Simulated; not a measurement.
## Th2IrSi3: geometry relaxation (part 1 of 2)

System: Th2IrSi3 (Imm2, 6 atoms in the cell).
Method: DFT LDA, scalar-relativistic, plane waves, PAW, no spin polarisation.

The structure derives from a Materials Project entry. It belongs to a series of runs on one base structure; here: volume 19.915 Å³/atom. Figures and captions count atoms from 1; the log counts them from 0 in places.

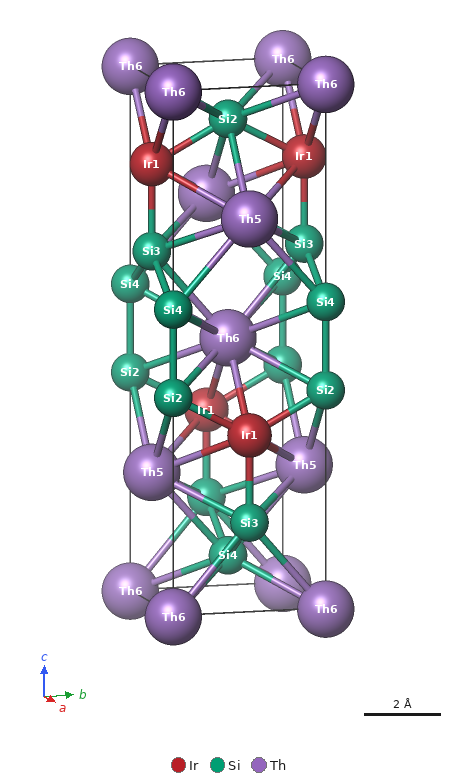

**Figure 1.** The input geometry (ball-and-stick view of the cell 2 times as large as that of the calculation, set on its symmetry axes, seen slightly off an axis; atoms are numbered from 1 in the order of the input).

## The input
```yaml
crystal:
  lattice:
    - [-2.0376894696, 2.089689101, 7.0155062761]
    - [2.0376894696, -2.089689101, 7.0155062761]
    - [2.0376894696, 2.089689101, -7.0155062761]
  atoms:
    - { symbol: Ir, position: [0.1641058323, 0.6641058323, 0.5] }
    - { symbol: Si, position: [0.5851020491, 0.5851020491, 0.0] }
    - { symbol: Si, position: [0.3300125329, 0.8300125329, 0.5] }
    - { symbol: Si, position: [0.4168440813, 0.4168440813, 0.0] }
    - { symbol: Th, position: [0.7515966529, 0.2515966529, 0.5] }
    - { symbol: Th, position: [0.0023398615, 0.0023398615, 0.0] }
basis:
  ecutwfc: 420
  ecutrho_ratio: 4
kpoints:
  mp_grid: { grid: [8, 8, 8] }
hamiltonian:
  xc: lda
scf:
  occupations: { method: gaussian, width: 0.05 }
output:
  forces: true
  stress: true
  eigenvalues: true
relax:
  f_tol: 0.04
  max_steps: 40
  cell: { stress_tol: 0.4, fix: [volume] }
```

Machine: 8 threads of Arm Neoverse V1, 24 GiB of memory available, shared host.

Run as:
```bash
dft run input.yaml --threads 8 --pin off --max-ram 12288MiB --backend cpu --events-out ev --progress --plain --runs-dir out
```

## What the program printed
```
basis.fft_grid_basis auto: the FFT boxes are laid along the combinations [[1, 0, 1], [0, 1, 1], [0, 0, 1]] of the cell's own vectors, 4.179, 4.075 and 7.598 Å long. The dense box has 30×30×54 points. Along the cell's own vectors, as sized, it would have 54×54×54, 3.24 times as many. Of the 4 symmetry operations that the crystal satisfies within crystal.symmetry.tolerance (time reversal apart; of a slab, those that keep its plane) the dense box along the cell's own vectors carries 4, and the one as laid loses 3 of those. basis.fft_grid_basis: typed keeps the cell's own vectors: state it where this run's energies or levels are differenced outside the engine with another run's, or held beside a run that keeps those vectors.
Engine: dft, aarch64-unknown-linux-gnu
Pseudopotentials: kind: paw
Pseudopotential: Ir, paw, valence charge 17, recommended cutoff 420 eV (normal), Ir.paw
Pseudopotential: Si, paw, valence charge 4, recommended cutoff 420 eV (normal), Si.paw
Pseudopotential: Th, paw, valence charge 12, recommended cutoff 420 eV (normal), Th.paw
Functional definition: SPW92
  exchange = slater_x
  correlation = pw_c
Crystal: 6 atoms, lattice volume = 119.492 Å³
Basis set: ecut = 420 eV, 2307 PW (Γ), FFT grids on a1+a3, a2+a3, a3
Bands: 33, of which v1, the nominal top of the filled ones, is band 27 counted from 1 (26 counted from 0)
Symmetry: 4 space group operations
Space group: Imm2 (ITA 44), of the structure as read, at distance tolerance 4.9e-5 Å
k-points: 95 of 512 (time reversal used)
Non-local potential: Ir, projectors of the file, l = 0: 3, l = 1: 2, l = 2: 2, l = 3: 1
Non-local potential: Si, projectors of the file, l = 0: 2, l = 1: 2, l = 2: 2
Non-local potential: Th, projectors of the file, l = 0: 3, l = 1: 2, l = 2: 2, l = 3: 3
PAW form: soft (Blöchl's): semilocal exchange-correlation on the pseudo side does not see the compensation charge
PAW frozen core: Ir, regenerated for the run's functional, and the local potential with it (the file was generated under x = pbe(κ = 0.804, μ = 0.2195149727645171), c = pbe(β = 0.06672455060314922))
PAW frozen core: Si, regenerated for the run's functional, and the local potential with it (the file was generated under x = pbe(κ = 0.804, μ = 0.2195149727645171), c = pbe(β = 0.06672455060314922))
PAW frozen core: Th, regenerated for the run's functional, and the local potential with it (the file was generated under x = pbe(κ = 0.804, μ = 0.2195149727645171), c = pbe(β = 0.06672455060314922))
PAW one-centre angular grid: Ir, 590 points (default); XC on 64 Gauss nodes
PAW one-centre angular grid: Si, 110 points (default); XC on 64 Gauss nodes
PAW one-centre angular grid: Th, 590 points (default); XC on 64 Gauss nodes
Initial density: superposition of atomic densities (neutral atoms: chi_scale 0, normalization atom), corrected by the library's trained network
Initial wavefunctions: pseudopotential atomic-orbital guess
Functional: x = slater, c = lda
SCF iter   1: F=—  HF=-39239.730649 eV  |F-HF|=—  |Δ(HF+E_count)|=         —  Δρ=7.06e-3  dr2=1.46e-1  ethr=1.77e-3  ⟨swp⟩=6.6  Hψ=14111  notcnv=0
preconditioner: auto → Kerker (q_TF=auto, 2.383 Å⁻¹)  [metal: Δε(μ)=0.005 eV  Ē_g=9.313 eV  σ=0.050 eV  W_gap=0.05  n_scr=32 (ndim 8)  ℏωp=21.8 eV  f_vac=0.000  D(μ)=2.86/eV (n_scr^D=20)]
SCF iter   2: F=—  HF=-39239.716313 eV  |F-HF|=—  |Δ(HF+E_count)|=   1.43e-2  Δρ=3.61e-3  dr2=2.13e-2  ethr=2.75e-4  ⟨swp⟩=3.4  Hψ=5309  notcnv=0  defer=150
SCF iter   3: F=—  HF=-39239.713200 eV  |F-HF|=—  |Δ(HF+E_count)|=   3.11e-3  Δρ=1.66e-3  dr2=7.27e-3  ethr=4.01e-5  ⟨swp⟩=2.1  Hψ=4439  notcnv=0  defer=150
SCF iter   4: F=—  HF=-39239.712249 eV  |F-HF|=—  |Δ(HF+E_count)|=   9.51e-4  Δρ=3.86e-4  dr2=2.27e-4  ethr=1.37e-5  ⟨swp⟩=2.1  Hψ=3803  notcnv=0  defer=150
SCF iter   5: F=—  HF=-39239.712205 eV  |F-HF|=—  |Δ(HF+E_count)|=   4.34e-5  Δρ=8.75e-5  dr2=8.78e-6  ethr=4.29e-7  ⟨swp⟩=2.1  Hψ=4284  notcnv=0  defer=150
SCF iter   6: F=—  HF=-39239.712206 eV  |F-HF|=—  |Δ(HF+E_count)|=   7.89e-7  Δρ=1.49e-5  dr2=4.39e-7  ethr=1.66e-8  ⟨swp⟩=2.1  Hψ=4631  notcnv=0  defer=150
SCF iter   7: F=-39239.712206 eV  HF=-39239.712206 eV  |F-HF|=1.46e-8  |Δ(HF+E_count)|=   9.01e-8  Δρ=3.14e-6  dr2=2.13e-8  ethr=1.89e-10  ⟨swp⟩=13.3  Hψ=15968  notcnv=0
SCF 1 converged in 7 iterations: F = -39239.712206 eV  dr2 = 2.13e-8
  greatest PAW one-centre occupation: 1.000 electrons in one spin orbital (limit 2), on the Ir atom at site 0 (counted from 0), in its partial waves of l = 0
relax step   1: F+E_penalty+E_count = -39239.71220597 eV  Δ(F+E_penalty+E_count) = +0.000e0 eV  max|allowed force component| = 2.035e-1 eV/Å  Δτ_max = 0.0000 Å  P = -0.338 GPa  Ω = 119.492 Å³  fix = [volume]  reactions: volume -0.338 GPa  (7 SCF iters, dr2 threshold 1.00e-7 eV, accepted)
Basis set: ecut = 420 eV, 2327 PW (Γ), FFT grids on a1+a3, a2+a3, a3
Initial density: handed on by an earlier stage of this run
Initial wavefunctions: those handed on with the density
iter 1 solved again at ethr=2.79e-4 eV; its pass at ethr=3.10e-3 eV (dr2=1.48e-1 eV) is discarded
SCF iter   1: F=—  HF=-39239.729085 eV  |F-HF|=—  |Δ(HF+E_count)|=         —  Δρ=4.13e-3  dr2=1.51e-1  ethr=2.79e-4  ⟨swp⟩=1.4  Hψ=20264  notcnv=0
preconditioner: auto → Kerker (q_TF=auto, 2.383 Å⁻¹)  [metal: Δε(μ)=0.006 eV  Ē_g=9.296 eV  σ=0.050 eV  W_gap=0.07  n_scr=32 (ndim 8)  ℏωp=21.8 eV  f_vac=0.000  D(μ)=3.88/eV (n_scr^D=32)]
SCF iter   2: F=—  HF=-39239.715360 eV  |F-HF|=—  |Δ(HF+E_count)|=   1.37e-2  Δρ=2.20e-3  dr2=3.65e-2  ethr=2.79e-4  ⟨swp⟩=1.2  Hψ=3156  notcnv=0
SCF iter   3: F=—  HF=-39239.710534 eV  |F-HF|=—  |Δ(HF+E_count)|=   4.83e-3  Δρ=1.28e-3  dr2=7.33e-3  ethr=6.89e-5  ⟨swp⟩=2.2  Hψ=4463  notcnv=0
SCF iter   4: F=—  HF=-39239.709676 eV  |F-HF|=—  |Δ(HF+E_count)|=   8.58e-4  Δρ=3.25e-4  dr2=2.28e-4  ethr=1.38e-5  ⟨swp⟩=2.0  Hψ=3916  notcnv=0
SCF iter   5: F=—  HF=-39239.709619 eV  |F-HF|=—  |Δ(HF+E_count)|=   5.72e-5  Δρ=8.49e-5  dr2=1.39e-5  ethr=4.30e-7  ⟨swp⟩=2.0  Hψ=4473  notcnv=0
SCF iter   6: F=—  HF=-39239.709616 eV  |F-HF|=—  |Δ(HF+E_count)|=   2.75e-6  Δρ=1.72e-5  dr2=6.14e-7  ethr=2.63e-8  ⟨swp⟩=2.0  Hψ=4186  notcnv=0
SCF iter   7: F=-39239.709616 eV  HF=-39239.709616 eV  |F-HF|=8.40e-9  |Δ(HF+E_count)|=   8.05e-8  Δρ=3.20e-6  dr2=1.73e-8  ethr=1.13e-9  ⟨swp⟩=9.6  Hψ=14735  notcnv=0
SCF 2 converged in 7 iterations: F = -39239.709616 eV  dr2 = 1.73e-8
relax step   2: F+E_penalty+E_count = -39239.70961576 eV  Δ(F+E_penalty+E_count) = +2.590e-3 eV  max|allowed force component| = 2.971e-1 eV/Å  Δτ_max = 0.0490 Å  P = -0.853 GPa  Ω = 119.492 Å³  fix = [volume]  (7 SCF iters, dr2 threshold 6.00e-7 eV, rejected (line search))
Basis set: ecut = 420 eV, 2319 PW (Γ), FFT grids on a1+a3, a2+a3, a3
iter 1 solved again at ethr=1.09e-4 eV; its pass at ethr=3.10e-3 eV (dr2=5.77e-2 eV) is discarded
SCF iter   1: F=—  HF=-39239.725429 eV  |F-HF|=—  |Δ(HF+E_count)|=         —  Δρ=2.56e-3  dr2=5.79e-2  ethr=1.09e-4  ⟨swp⟩=1.1  Hψ=17213  notcnv=0
preconditioner: auto → Kerker (q_TF=auto, 2.383 Å⁻¹)  [metal: Δε(μ)=0.006 eV  Ē_g=9.325 eV  σ=0.050 eV  W_gap=0.06  n_scr=32 (ndim 8)  ℏωp=21.8 eV  f_vac=0.000  D(μ)=3.02/eV (n_scr^D=20)]
SCF iter   2: F=—  HF=-39239.720110 eV  |F-HF|=—  |Δ(HF+E_count)|=   5.32e-3  Δρ=1.42e-3  dr2=1.76e-2  ethr=1.09e-4  ⟨swp⟩=1.0  Hψ=3135  notcnv=0
SCF iter   3: F=—  HF=-39239.717774 eV  |F-HF|=—  |Δ(HF+E_count)|=   2.34e-3  Δρ=9.41e-4  dr2=3.06e-3  ethr=3.32e-5  ⟨swp⟩=2.1  Hψ=4107  notcnv=0
SCF iter   4: F=—  HF=-39239.717408 eV  |F-HF|=—  |Δ(HF+E_count)|=   3.66e-4  Δρ=2.34e-4  dr2=9.94e-5  ethr=5.78e-6  ⟨swp⟩=2.0  Hψ=4059  notcnv=0
SCF iter   5: F=—  HF=-39239.717383 eV  |F-HF|=—  |Δ(HF+E_count)|=   2.50e-5  Δρ=7.77e-5  dr2=3.23e-5  ethr=1.88e-7  ⟨swp⟩=2.0  Hψ=4526  notcnv=0
SCF iter   6: F=—  HF=-39239.717382 eV  |F-HF|=—  |Δ(HF+E_count)|=   9.31e-7  Δρ=1.29e-5  dr2=4.44e-7  ethr=6.10e-8  ⟨swp⟩=2.3  Hψ=3727  notcnv=0
SCF iter   7: F=—  HF=-39239.717384 eV  |F-HF|=—  |Δ(HF+E_count)|=   1.45e-6  Δρ=2.17e-6  dr2=9.85e-9  ethr=8.38e-10  ⟨swp⟩=2.2  Hψ=4544  notcnv=0
SCF iter   8: F=-39239.717384 eV  HF=-39239.717384 eV  |F-HF|=4.29e-10  |Δ(HF+E_count)|=  7.42e-10  Δρ=4.24e-7  dr2=5.87e-10  ethr=7.25e-12  ⟨swp⟩=8.8  Hψ=15518  notcnv=0
SCF 3 converged in 8 iterations: F = -39239.717384 eV  dr2 = 5.87e-10
relax step   3: F+E_penalty+E_count = -39239.71738355 eV  Δ(F+E_penalty+E_count) = -5.178e-3 eV  max|allowed force component| = 4.827e-2 eV/Å  Δτ_max = 0.0179 Å  P = -0.667 GPa  Ω = 119.492 Å³  energy of the carried Pulay correction = -2.085e-17 eV  fix = [volume]  reactions: volume -0.667 GPa  (8 SCF iters, accepted)
iter 1 solved again at ethr=3.37e-7 eV; its pass at ethr=3.10e-3 eV (dr2=1.78e-4 eV) is discarded
SCF iter   1: F=—  HF=-39239.717724 eV  |F-HF|=—  |Δ(HF+E_count)|=         —  Δρ=2.23e-4  dr2=1.84e-4  ethr=3.37e-7  ⟨swp⟩=3.0  Hψ=19604  notcnv=0
preconditioner: auto → Kerker (q_TF=auto, 2.383 Å⁻¹)  [metal: Δε(μ)=0.009 eV  Ē_g=9.321 eV  σ=0.050 eV  W_gap=0.10  n_scr=32 (ndim 8)  ℏωp=21.8 eV  f_vac=0.000  D(μ)=3.53/eV (n_scr^D=24)]
SCF iter   2: F=—  HF=-39239.717705 eV  |F-HF|=—  |Δ(HF+E_count)|=   1.93e-5  Δρ=1.24e-4  dr2=5.47e-5  ethr=3.37e-7  ⟨swp⟩=1.1  Hψ=3141  notcnv=0
SCF iter   3: F=—  HF=-39239.717689 eV  |F-HF|=—  |Δ(HF+E_count)|=   1.55e-5  Δρ=3.85e-5  dr2=5.08e-6  ethr=1.03e-7  ⟨swp⟩=2.3  Hψ=4287  notcnv=0
SCF iter   4: F=—  HF=-39239.717689 eV  |F-HF|=—  |Δ(HF+E_count)|=   7.09e-7  Δρ=1.41e-5  dr2=4.65e-7  ethr=9.58e-9  ⟨swp⟩=2.0  Hψ=4174  notcnv=0
SCF iter   5: F=-39239.717688 eV  HF=-39239.717689 eV  |F-HF|=2.82e-8  |Δ(HF+E_count)|=   9.76e-8  Δρ=5.59e-6  dr2=4.70e-8  ethr=2.75e-10  ⟨swp⟩=7.3  Hψ=13376  notcnv=0
SCF 4 converged in 5 iterations: F = -39239.717688 eV  dr2 = 4.70e-8
relax step   4: F+E_penalty+E_count = -39239.71768848 eV  Δ(F+E_penalty+E_count) = -3.049e-4 eV  max|allowed force component| = 1.660e-2 eV/Å  Δτ_max = 0.0020 Å  P = -0.710 GPa  Ω = 119.492 Å³  energy of the carried Pulay correction = -2.085e-17 eV  fix = [volume]  reactions: volume -0.710 GPa  (5 SCF iters, dr2 threshold 1.46e-7 eV, accepted)
Initial wavefunctions: pseudopotential atomic-orbital guess (no wavefunctions were taken with the density)
iter 1 solved again at ethr=1.60e-6 eV; its pass at ethr=3.10e-3 eV (dr2=8.47e-4 eV) is discarded
SCF iter   1: F=—  HF=-39239.717692 eV  |F-HF|=—  |Δ(HF+E_count)|=         —  Δρ=2.52e-5  dr2=6.88e-8  ethr=1.60e-6  ⟨swp⟩=3.0  Hψ=21574  notcnv=0
eigensolver tolerance schedule: the retry pair's looser diagonalisation over-reported the residual by 12308.47 of it (diagonalisation noise at an unbounded share of the residual, at the tolerance the schedule requests for it); recorded, not acted on — ethr = c·dr2/N_el stays at c = 1.0e-1
preconditioner: auto → Kerker (q_TF=auto, 2.383 Å⁻¹)  [metal: Δε(μ)=0.009 eV  Ē_g=9.321 eV  σ=0.050 eV  W_gap=0.10  n_scr=32 (ndim 8)  ℏωp=21.8 eV  f_vac=0.000  D(μ)=3.56/eV (n_scr^D=24)]
SCF iter   2: F=—  HF=-39239.717692 eV  |F-HF|=—  |Δ(HF+E_count)|=   2.57e-7  Δρ=1.29e-5  dr2=2.05e-8  ethr=1.30e-10  ⟨swp⟩=3.5  Hψ=8277  notcnv=0
SCF iter   3: F=—  HF=-39239.717693 eV  |F-HF|=—  |Δ(HF+E_count)|=   9.44e-8  Δρ=3.74e-6  dr2=9.84e-9  ethr=3.86e-11  ⟨swp⟩=2.0  Hψ=4109  notcnv=0
SCF iter   4: F=-39239.717693 eV  HF=-39239.717693 eV  |F-HF|=2.18e-11  |Δ(HF+E_count)|=   5.13e-9  Δρ=9.13e-7  dr2=6.38e-10  ethr=7.25e-12  ⟨swp⟩=6.1  Hψ=13015  notcnv=0
SCF 5 converged in 4 iterations: F = -39239.717693 eV  dr2 = 6.38e-10
relax step   5: F+E_penalty+E_count = -39239.71769259 eV  Δ(F+E_penalty+E_count) = -4.110e-6 eV  max|allowed force component| = 1.650e-2 eV/Å  Δτ_max = 0.0000 Å  P = -0.710 GPa  Ω = 119.492 Å³  fix = [volume]  reactions: volume -0.710 GPa  stress off target by 6.65e-2 GPa on what of the cell is left free  SCF on the basis re-selected at this cell (its energy is not comparable with the rows above)  (4 SCF iters)
```

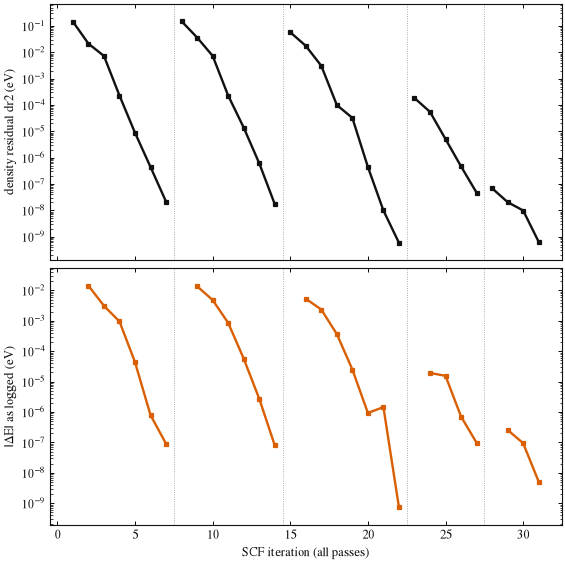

**Figure 2.** Convergence of the self-consistent field: density residual dr2 and size of the energy change against the SCF iteration. The dotted lines part the SCF passes of the relaxation: geometry steps, rejected trials and re-solves on a re-selected basis. The 5 passes take 4 to 8 iterations each, 31 in all.

Run time: the LDA fixed-volume relaxation behind this (6 atoms in its input) took 32 s of wall time on 8 threads of Arm Neoverse V1. The machine was shared, so the time is rough. The program was a development build.
